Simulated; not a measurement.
# H_F in KF: formation energy and charge states

H on an F site (H_F) in KF (Fm3̄m), in a supercell of 54 atoms. The energies are PBEsol results of an electronic-structure code. Formation energies are given with chemical potentials of the pure elements. For F that is the F-rich limit. Other conditions shift all charge states alike, by an amount that depends on the compounds of H too. The solid line is the lowest formation energy, dotted lines continue each charge state, and the slope is the charge.

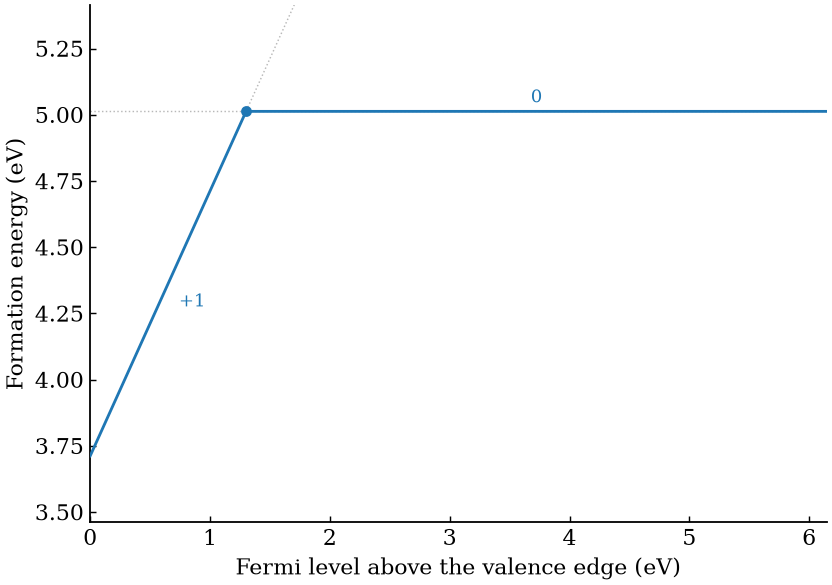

As the Fermi level rises through the gap, the lowest state goes +1 → 0. The transition level is ε(+1/0) = 1.30 eV above the valence edge.

Charge states from +1 to −1 were run. In charge state −1 carriers would sit in a band of the host, so it is left out. Charged states carry corrections for the periodic images and the potential's zero, of up to 0.28 eV. PBEsol gives a gap of 6.15 eV, probably less than the measured one, and it can misplace deep levels by an eV or more. The chemical potential of H is that of the pure element; where a compound with the host's elements holds it more firmly, the true limit is lower, which raises all these energies alike and leaves the levels alone.

Values given without a source come from calculations.

Wall times in the study that this comes from, which may hold more runs than are used here, all on 4 threads of Intel Xeon Platinum 8259CL at 2.50GHz (Skylake/Cascade Lake), shared host:

| run | level | formula | atoms | charge | k-mesh | cutoff | runs | wall time |
| --- | --- | --- | --- | --- | --- | --- | --- | --- |
| relaxation of atoms | PBEsol, spin-polarised | K27HF26 | 54 | -1 | 1×1×1 | 420 eV | 1 | 1.7 min |
| relaxation of atoms | PBEsol | K27HF26 | 54 | 0 | 1×1×1 | 420 eV | 1 | 50 s |
| relaxation of atoms | PBEsol, spin-polarised | K27HF26 | 54 | +1 | 1×1×1 | 420 eV | 1 | 1.9 min |
| SCF | PBEsol | KF | 2 in the unit cell | 0 | 1×1×1 | 420 eV | 1 | 13 s |
| SCF and bands | PBEsol | KF | 2 | 0 | 9×9×9 | 420 eV | 2 | 1.4 s each |
| SCF and fields at the nuclei, from a saved state | PBEsol, spin-polarised | K27HF26 | 54 | -1 | 2×2×2 | 420 eV | 1 | 3.1 min |
| SCF, from a saved state | PBEsol | K27HF26 | 54 | 0 | 2×2×2 | 420 eV | 3 | 66 to 68 s each |
| SCF and fields at the nuclei, from a saved state | PBEsol, spin-polarised | K27HF26 | 54 | +1 | 2×2×2 | 420 eV | 1 | 2.5 min |
| SCF | PBEsol | KF | 54 | 0 | 2×2×2 | 420 eV | 1 | 21 s |
| place-levels (post-processing) | PBEsol | K27HF26 | 54 | 0 | – | – | 1 | 0.79 s |

Each time is that of one step. Some steps read the files of earlier runs, which need not all be listed here.
